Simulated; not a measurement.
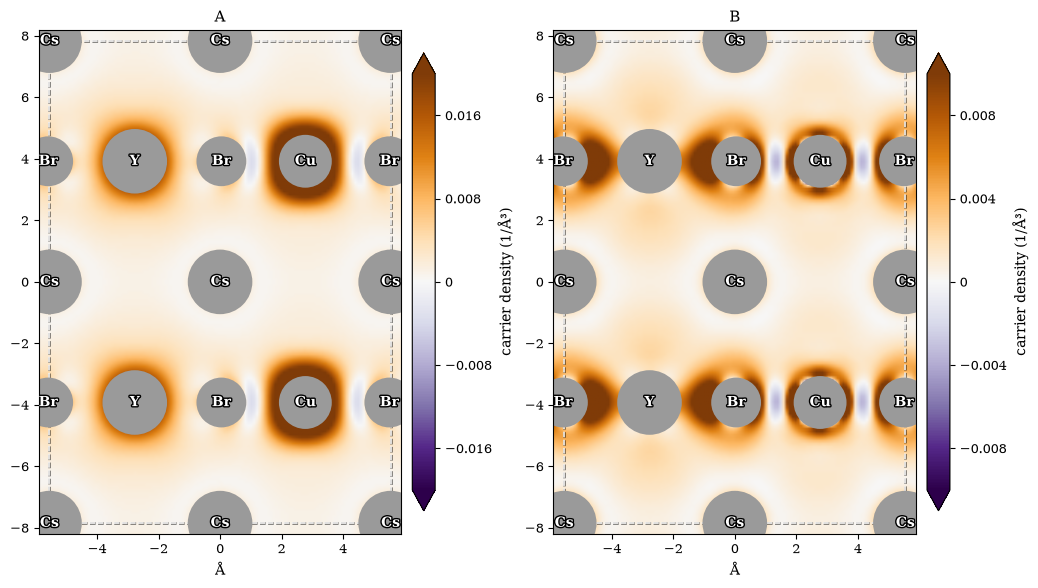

Cs$_{2}$YCuBr$_{6}$, doped once with holes and once with electrons (1 e in the calculation's cell of 10 atoms, uniform background, atoms fixed). Each panel shows the carrier's density (positive where it sits) on the (110) plane of the conventional cell; grey discs cover the cores. Cores are masked to 1.0 Å (Cs), 1.0 Å (Y), 0.9 Å (Cu) and 0.8 Å (Br). This is very heavy doping.

Space group Fm-3m. The cell comes from a database of computed structures, not from a measurement.

Theory: DFT PBEsol, scalar-relativistic, plane waves, PAW.

Tell the hole from the electron.

A is the electron: outside the cores it is densest at the edge of the masked core of Cu; it divides as Br about 65 %, Cu about 15 %, Y about 15 % and Cs about 10 %. B is the hole: outside the cores it is densest at the edge of the masked core of Cu; it divides as Br about 70 %, Cu about 15 %, Cs about 10 % and Y little. Shares are sums over atomic cells sized by the Bader volumes, which fill 25 % (Cs), under 10 % (Y), under 10 % (Cu) and 70 % (Br) of the cell, so only an excess over these marks a preference; they are shares of the net change, screening included, and the band-edge orbitals themselves can be more concentrated.

Run times: 33 s (electron) and 33 s (hole), on 2 threads of Arm Neoverse V2, on a shared host.
